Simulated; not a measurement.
# How the atoms sit in Be₃N₂

Be₃N₂ in the trigonal space group R3m, a = 2.835 Å and c = 14.557 Å. This is the relaxed structure, by PBEsol.

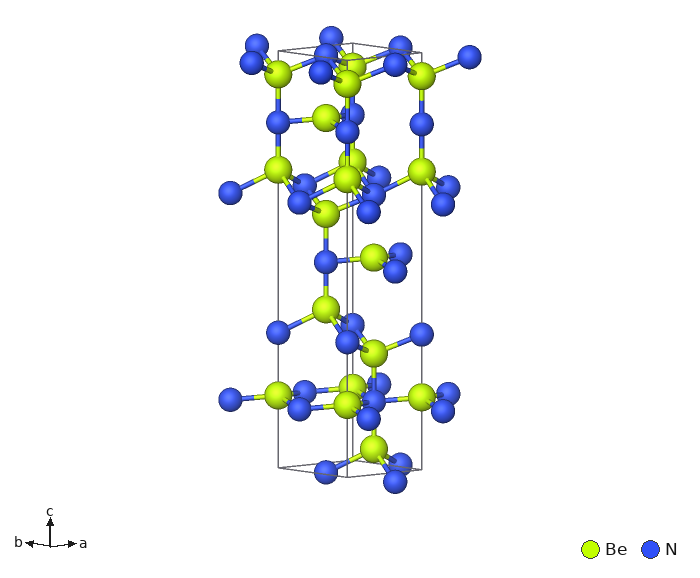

The frame is the conventional cell. Atoms beyond the cell are drawn where they complete the neighbours of those inside.

Of the 9 Be atoms in the cell, 6 have four N neighbours, 1.65–1.84 Å away, at the corners of a distorted tetrahedron. The other 3 have three N neighbours, 1.65 Å away, in a flat triangle. Taken together, the bonds run through the whole crystal in three dimensions.

With 3 formula units in a cell of 101.3 Å³ the density is 2.71 g/cm³. The structure is taken as given: this run doesn't tell whether it is the form that the compound takes at room conditions.

The run (cell relaxation, PBEsol, Be3N2, 5 atoms, k-mesh 9×9×9, cutoff 420 eV) took 3.1 s on 4 threads of Arm Neoverse V1, shared host.
